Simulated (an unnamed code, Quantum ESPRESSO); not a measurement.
## Mode couplings of LuBi (Fm-3m) in a second program

Wanted: phonons, linewidths and couplings of LuBi (Fm-3m) from a second program.

Program: the unnamed code and Quantum ESPRESSO 7.5. Level of theory: DFT PBEsol, scalar-relativistic, plane waves, PAW, in the first sound run; inputs show where later runs differ. Results are calculated unless marked as measured.

## (1) Set-up

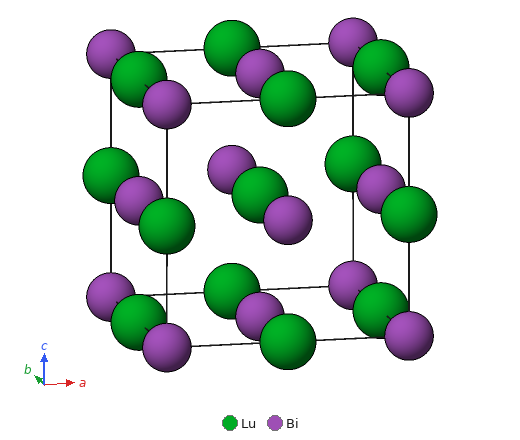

The starting structure, seen slightly off an axis (lutetium green, bismuth purple). This picture shows the conventional cell, with its axes. Some periodic images of atoms are drawn too.

## (2) Relaxing cell and atoms

Lattice constant and positions set the bands and the force constants, so the cell is relaxed first.

The input, input.yaml:

```yaml
crystal:
  lattice:
    - [0.0, 3.1019669897, 3.1019669897]
    - [3.1019669897, 0.0, 3.1019669897]
    - [3.1019669897, 3.1019669897, 0.0]
  atoms:
    - { symbol: Lu, position: [0.5, 0.5, 0.5] }
    - { symbol: Bi, position: [0.0, 0.0, 0.0] }
kpoints:
  mp_grid: { grid: [8, 8, 8] }
hamiltonian:
  xc: pbesol
scf:
  occupations: { method: gaussian, width: 0.1 }
output:
  forces: true
  stress: true
  eigenvalues: true
relax:
  adjacent_minimum: "off"
  f_tol: 0.005
  max_steps: 80
  cell: { stress_tol: 0.05 }
```

On the command line:

```bash
dft run input.yaml --threads 4 --pin off --max-ram 8192MiB --backend cpu --events-out ev --progress --plain --runs-dir out
```

Numbers of over 12 decimals in the logs are rounded to 6 here.

The program printed:

```text
[the first part of the log is left out]
  E_xc         = -366.775040
  E_vxc        = -402.001862  (∫ρ·V_xc dr)
  E_paw        = -17765.507959  (= ΣΔE_a)
  E_vpaw       = 62.240259  (= ΣTr[D̂ρ^β])
  E_aug_tail   = -0.000426  (compensation charges beyond the density's cutoff)
  E_ewald      = -5533.215370
  E_core_change = 1.281920  (= ΣΔE_core)
  E_smearing   = -0.002831  (= −TS)
  E_closure    = -0.000000  (closes the sum)
  Σ components = -26854.999187   (vs F -26854.999187, Δ=0.00e0)
--- Forces (eV/Å), atoms counted from 1 ---
  atom   1  Lu     0.00000000    -0.00000000    -0.00000000
  atom   2  Bi    -0.00000000     0.00000000    -0.00000000
  max |Σ_I F_I| component: 6.53e-28 eV/Å
--- Stress (GPa, compression-positive) ---
       -0.004470      -0.000000      -0.000000
       -0.000000      -0.004470      -0.000000
       -0.000000      -0.000000      -0.004470
  P = ⅓ Tr σ = -0.0045 GPa (-0.045 kbar)
--- Band table (eV; the first three rows and the last of 29) ---
  k-point 0: bands = ["-43.6540", "-14.3190", "-14.3190", "-14.3190", "-9.0117", "-9.0117", "-8.9467", "-8.9467", "-8.9467", "1.3125", "7.5703", "7.5703", "7.5703", "7.5795", "7.6073", "7.6073", "7.6073", "14.0859", "14.0859", "14.0859", "14.2617", "14.2617", "14.2617", "15.1211"]
  k-point 1: bands = ["-43.6539", "-14.3279", "-14.3224", "-14.3224", "-9.0053", "-9.0053", "-8.9452", "-8.9445", "-8.9445", "1.4695", "7.5689", "7.5748", "7.5748", "7.5813", "7.6051", "7.6051", "7.6074", "12.1560", "13.0802", "13.0802", "14.5010", "14.5526", "14.5526", "16.2491"]
  k-point 2: bands = ["-43.6535", "-14.3493", "-14.3307", "-14.3307", "-8.9899", "-8.9899", "-8.9417", "-8.9392", "-8.9392", "1.8950", "7.5679", "7.5857", "7.5865", "7.5865", "7.6001", "7.6001", "7.6078", "10.1802", "12.0898", "12.0898", "14.6223", "15.0238", "15.0238", "17.9004"]
  k-point 28: bands = ["-43.6527", "-14.3520", "-14.3520", "-14.3518", "-9.0100", "-8.9771", "-8.9372", "-8.9372", "-8.9210", "2.6843", "7.5814", "7.5891", "7.5891", "7.5968", "7.5972", "7.5972", "7.6135", "10.2791", "10.2791", "10.3392", "15.4156", "15.4990", "15.4990", "16.7935"]
--- Relaxed structure (4 steps of the walk, 4 accepted, 1 SCFs on fresh bases) ---
  F+E_penalty+E_count = -26854.99918676 eV   max|allowed force component| = 3.466e-28 eV/Å   (the final SCF, on the basis selected at the relaxed cell)
  cell:  # Å, volume = 57.7113 Å³
    - [0, 3.067211, 3.067211]
    - [3.067211, 0, 3.067211]
    - [3.067211, 3.067211, 0]
  atoms:
    - { symbol: Lu, position: [0.500000, 0.500000, 0.500000] }
    - { symbol: Bi, position: [0, 0, 0] }
```

Run time: 3.4 s. Hardware: 4 threads of Arm Neoverse V2, shared host; peak memory 0.39 GiB; 12 s of CPU time.

Relaxation path:

```csv
step,energy less that of the first step (eV),largest force component (eV/Å),pressure (GPa),volume (Å³)
1,0.0000,0.0000,-1.93,59.70
2,-0.0075,0.0000,1.41,56.45
3,-0.0127,0.0000,-0.07,57.78
4,-0.0127,0.0000,0.00,57.71
5,-0.0123,0.0000,0.00,57.71
```

The log counts 1 steps on a newly chosen plane-wave basis, not all of them marked here; energy and pressure can jump at such steps.

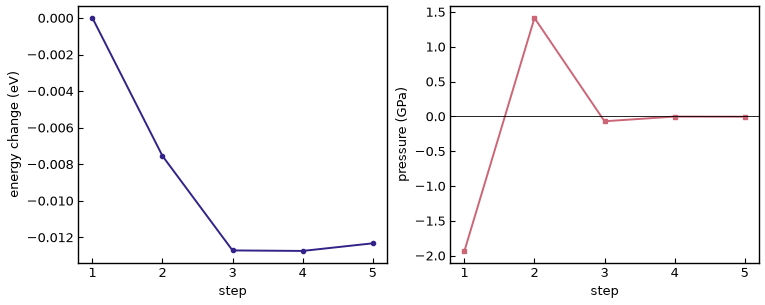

Energy and pressure along the relaxation.

```csv
"conventional cell, symmetrised",before,after,change
a (Å),6.204,6.134,-1.1 %
b (Å),6.204,6.134,-1.1 %
c (Å),6.204,6.134,-1.1 %
volume (Å³/atom),29.85,28.86,-3.3 %
```

The relaxed structure:

```cif
data_structure
_symmetry_space_group_name_H-M 'P 1'
_symmetry_Int_Tables_number 1
_cell_length_a 4.3377
_cell_length_b 4.3377
_cell_length_c 4.3377
_cell_angle_alpha 60.000
_cell_angle_beta 60.000
_cell_angle_gamma 60.000
_cell_volume 57.71
loop_
_atom_site_label
_atom_site_type_symbol
_atom_site_fract_x
_atom_site_fract_y
_atom_site_fract_z
_atom_site_occupancy
Lu1 Lu 0.50000 0.50000 0.50000 1
Bi2 Bi 0.00000 0.00000 0.00000 1
```

This step gave:

* pressure: -0.004470 GPa
* volume per atom: 28.86 Å³
* metallic on mesh: yes
* gap on the k-mesh: 0 eV

The largest force is now zero by symmetry and the largest stress component 0.0045 GPa, small enough for phonons.

## (3) Matrix elements on the k mesh: PseudoDojo files, cutoff 1360.57 eV, Fermi–Dirac smearing of 0.1 eV

The exported deformation potentials allow the same Gaussian double-delta sums that other programs print.

This step: DFT PBEsol, scalar-relativistic, plane waves, PseudoDojo norm-conserving pseudopotentials (unnamed code).

The input, input.yaml:

```yaml
crystal:
  lattice:
    - [0.0, 3.0672109723, 3.0672109723]
    - [3.0672109723, 0.0, 3.0672109723]
    - [3.0672109723, 3.0672109723, 0.0]
  atoms:
    - { symbol: Lu, position: [0.5, 0.5, 0.5] }
    - { symbol: Bi, position: [0.0, 0.0, 0.0] }
kpoints:
  mp_grid: { grid: [6, 6, 6] }
hamiltonian:
  xc: pbesol
  pseudopotentials: { kind: nc, accuracy: standard }
scf:
  occupations: { method: fermi_dirac, width: 0.1 }
  n_extra_bands: 14
output:
  eigenvalues: true
basis:
  ecutwfc: 1360.569
phonons:
  method: dfpt
  qmesh: [1, 1, 1]
  temperatures: { t_max: 1000, t_step: 50 }
  qpath:
    path:
      - [[0.0, 0.0, 0.0], [0.5, 0.0, 0.5], [0.625, 0.25, 0.625]]
      - [[0.375, 0.375, 0.75], [0.0, 0.0, 0.0], [0.5, 0.5, 0.5], [0.5, 0.25, 0.75], [0.5, 0.0, 0.5]]
    npoints: 10
  electron_phonon_deformation_potentials: { window_half_width: 2.5 }
```

The program printed:

```text
Warning: basis.ecutwfc = 1360.569 eV is below the records' recommended 1360.569312 eV, and the density's cutoff is lower with it unless basis.ecutrho_ratio is high enough to keep the records' density cutoff: compare with a run at a higher cutoff
[...]
Crystal: 2 atoms, lattice volume = 57.711 Å³
Basis set: ecut = 1360.569 eV, 6615 PW (Γ), exchange–correlation on 108×108×108 points (8 copies of the dense FFT grid, shifted against one another)
Bands: 34, of which v1, the nominal top of the filled ones, is band 20 counted from 1 (19 counted from 0)
Symmetry: 48 space group operations
k-points: 30 of 216 (irreducible under 8 space group operations, time reversal used)
[...]
SCF iter   1: F=—  HF=-8931.295993 eV  |F-HF|=—  |Δ(HF+E_count)|=         —  Δρ=5.12e-2  dr2=1.80e0  ethr=3.10e-3  ⟨swp⟩=5.8  Hψ=4388  notcnv=0  defer=40
[...]
SCF iter   9: F=-8930.640260 eV  HF=-8930.640260 eV  |F-HF|=1.82e-12  |Δ(HF+E_count)|=  1.47e-10  Δρ=1.18e-7  dr2=1.18e-12  ethr=1.00e-12  ⟨swp⟩=14.1  Hψ=8200  notcnv=0
SCF 1 converged in 9 iterations: F = -8930.640260 eV  dr2 = 1.18e-12
k-points: 16 of 216
[...]
iter 1 solved again at ethr=5.04e-8 eV; its pass at ethr=3.10e-3 eV (dr2=2.02e-5 eV) is discarded
SCF iter   1: F=—  HF=-8930.640365 eV  |F-HF|=—  |Δ(HF+E_count)|=         —  Δρ=2.04e-6  dr2=4.01e-10  ethr=5.04e-8  ⟨swp⟩=5.0  Hψ=4355  notcnv=0
eigensolver tolerance schedule: the retry pair's looser diagonalisation over-reported the residual by 50310.87 of it (diagonalisation noise at 4.51 of the residual, at the tolerance the schedule requests for it); recorded, not acted on — ethr = c·dr2/N_el stays at c = 1.0e-1
[...]
SCF iter   2: F=—  HF=-8930.640260 eV  |F-HF|=—  |Δ(HF+E_count)|=   1.05e-4  Δρ=1.58e-6  dr2=3.67e-10  ethr=1.00e-12  ⟨swp⟩=4.8  Hψ=1507  notcnv=0
[...]
SCF iter   5: F=-8930.640260 eV  HF=-8930.640260 eV  |F-HF|=3.64e-12  |Δ(HF+E_count)|=  1.27e-11  Δρ=2.71e-7  dr2=6.05e-12  ethr=1.00e-12  ⟨swp⟩=3.9  Hψ=1913  notcnv=0
SCF 2 converged in 5 iterations: F = -8930.640260 eV  dr2 = 6.05e-12
phonons: the bands overlap, so this run is a metal and interpolates without the dipole-dipole term. If the crystal is really an insulator or semiconductor, its LO-TO splitting is missing
DFPT response loops at Γ: preconditioner auto → Kerker (q_TF=auto, 2.567 Å⁻¹) (partly filled bands, converged f_vac=0.000); β = 1.00, the filter's whole step (`scf.mixing.beta` (0.50) is not read by the response loops under this deck's `scf.mixing.preconditioner`; to damp them name `kerker` or `kerker_dos`, under which they read `scf.mixing.beta`, and type it under 1.00, their step now; both keys bind the ground state too); Broyden in place of MSR1
NSCF: frozen V_eff on 16 k-points
[...]
SCF converged after 9 iterations
Free energy (F): -8930.640260 eV
[...]
Internal energy: -8930.626027 eV  (E = F + TS)
E sigma→0 (E₀):  -8930.633144 eV
Entropy (-TS):   -0.014234 eV (-7.117 meV/atom)
Fermi energy:    13.558298 eV
[...]
--- Band table (eV; the first three rows and the last of 30) ---
  k-point 0: bands = [... 16 lower, 8.2586, 14.6601, 14.6601, 14.6601, 14.8374, 14.8374, 14.8374, 15.6963, ... 10 higher]
  k-point 1: bands = [... 16 lower, 8.2589, 12.0288, 13.2929, 13.2929, 15.0860, 15.2578, 15.2578, 17.3657, ... 10 higher]
  k-point 2: bands = [... 16 lower, 8.2594, 9.6943, 12.2014, 12.2014, 15.4452, 16.0163, 16.0163, 18.3562, ... 10 higher]
  k-point 29: bands = [... 16 lower, 8.2706, 10.4975, 11.2488, 11.3804, 15.0778, 15.9285, 16.8296, 17.3679, ... 10 higher]
--- Phonons (Γ-DFPT): 2 representative perturbations + reference, on 30 of 216 k-points (Σ response iterations 21) ---
  k mesh reduced under 8 symmetry operations, with k and −k counted as one. Each operation leaves every solved perturbation unchanged. A smaller set is not used because it would not reduce the number of displacements times k-points to solve
  ASR residual: 1.095e-4 → 0.000e0 eV/Å²; symmetrization residual: 1.445e-5 eV/Å²
  ASR residual per site (eV/Å²): 9.07e-5 1.10e-4
  Γ frequencies (cm⁻¹): 0.00 0.00 0.00 119.84 119.84 119.84
--- Phonons (arbitrary-q DFPT): 1 irreducible q on the 1×1×1 mesh ---
  q = [0.0000, 0.0000, 0.0000] (star 1, of the zone-centre solve; hermiticity 5.75e-6, symmetrization 1.85e-14): -0.00 -0.00 -0.00 119.84 119.84 119.84
  sum rule: each row above includes the acoustic sum rule's correction from the zone centre's row sums; it moved no ω² by more than (0.38 cm⁻¹)²
  mesh force constants: q→R imaginary residual 0.00e0; ASR residual 1.095e-4 → 0.000e0 eV/Å²; symmetrization residual 5.329e-15 eV/Å²
  interpolated dispersion: 62 rows × 6 modes
  density of states and harmonic sums: on the 17×17×17 q-mesh, interpolated from the force constants of a 1×1×1 supercell (no non-analytic term)
  largest difference from the sums on the solved wave vectors: F 6.65e-1 eV, S 9.23e-4 and C_V 2.58e-4 eV/K
  zero-point energy: 0.030693 eV/cell   skipped modes (ω ≤ 0): 3   left out of the sums: 1.02e-4 of the cell's modes: C_V's classical limit lies that fraction below 3 k_B per atom; for a crystal, a wire or a layer, F and S can be off by more, and a phonons.interpolated_qmesh denser along its periods is the remedy for the sampling
Electron–phonon deformation potentials of 1 wavevector written to <dir>
```

Elapsed: 45 s, on 4 threads; peak memory 2.8 GiB.

Allen's double-delta sum on the run's k mesh, delta = exp(-(x/sigma)^2)/(sigma sqrt(pi)); at the zone centre the sum is no linewidth. Double-delta sums:

| q1 | q2 | q3 | star | mode | omega (meV) | lambda_q, sigma 0.05 eV | lambda_q, sigma 0.1 eV | lambda_q, sigma 0.2 eV | lambda_q, sigma 0.3 eV | lambda_q, sigma 0.4 eV | half width at sigma 0.2 (meV) | <D²> at sigma 0.2 ((eV/Å)²) | nesting at sigma 0.2 (1/eV²) |
| --- | --- | --- | --- | --- | --- | --- | --- | --- | --- | --- | --- | --- | --- |
| 0 | 0 | 0 | 1 | 1 | -3.77e-7 | - | - | - | - | - | 1.41e-8 | 5.20e-7 | 0.791 |
| 0 | 0 | 0 | 1 | 2 | -2.21e-7 | - | - | - | - | - | 1.41e-8 | 5.20e-7 | 0.791 |
| 0 | 0 | 0 | 1 | 3 | -9.31e-8 | - | - | - | - | - | 1.41e-8 | 5.20e-7 | 0.791 |
| 0 | 0 | 0 | 1 | 4 | 14.86 | 7.02e-21 | 1.43e-17 | 1.72e-5 | 0.004986 | 0.03454 | 2.94e-6 | 1.09e-4 | 0.791 |
| 0 | 0 | 0 | 1 | 5 | 14.86 | 7.02e-21 | 1.43e-17 | 1.72e-5 | 0.004986 | 0.03454 | 2.94e-6 | 1.09e-4 | 0.791 |
| 0 | 0 | 0 | 1 | 6 | 14.86 | 7.02e-21 | 1.43e-17 | 1.72e-5 | 0.004986 | 0.03454 | 2.94e-6 | 1.09e-4 | 0.791 |

[end of part 1 of 3]

[Logs are printed without paths, hosts, clocks, repeated set-up lines and the standing remarks that a program may print on its own settings, such as how far it seeks lower states.]

[Hosts, paths, dates, database ids (printed as entryN), source tags and the programs' standing remarks are cut or masked in the printed files.]
